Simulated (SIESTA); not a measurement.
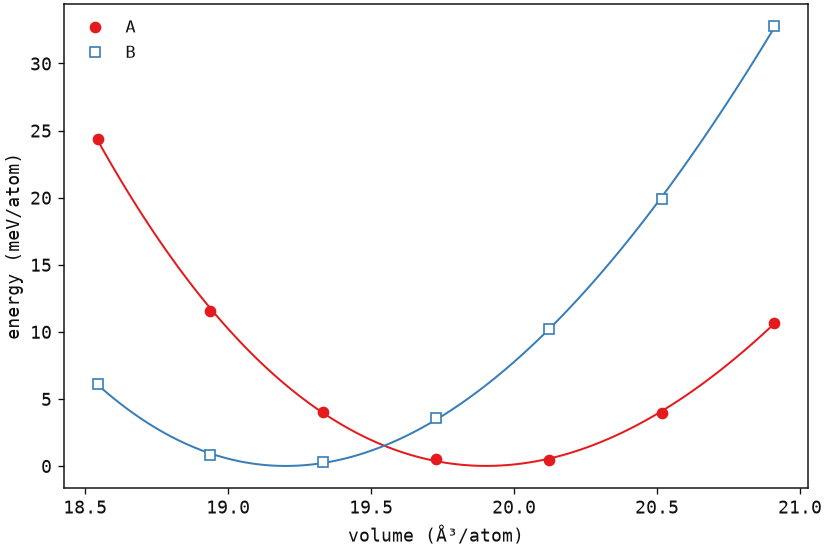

The figure compares two calculations of the energy against volume, each curve from its own zero. The first is for ZnS, space group F-43m (No. 216).

The cell holds 2 atoms.

Method: DFT in numerical atomic orbitals with pseudopotentials, no spin polarisation; energies at scaled volumes of the given cell, shape and fractions fixed, counted from the fit's minimum, third-order Birch-Murnaghan fit (SIESTA 5.4.2). Level: PBEsol with D3(BJ).

| setting | value |
| --- | --- |
| k mesh | 9×9×9 |
| occupations | Fermi–Dirac |
| smearing width | 0.05 eV |
| potentials | PseudoDojo 0.4 standard, converted to PSML |
| program settings | basis DZP, mesh cutoff 800 Ry |

In the second, the level changes from PBEsol with D3(BJ) to PBE with D3(BJ). The second calculation uses k mesh 9×9×9.

Q: Which of A and B is the second calculation, and what did the change do?

A: A. The equilibrium volume rises from 19.20 to 19.90 Å³/atom (+3.6 %) and the bulk modulus falls from 80.7 to 73.2 GPa (−9.3 %).

For both, limits of the calculation: short basis over semicore shells; valence orbitals made in semicore potential.

V0 and the bulk modulus come from third-order Birch–Murnaghan fits.

Wall-clock times with 2 atoms in the input: PBEsol+D3(BJ) equation of state, 1.9 min; PBE+D3(BJ) equation of state, 2.1 min. They ran on one thread of Arm Neoverse V1. This isn't a like-for-like benchmark. The hosts were shared with other jobs.
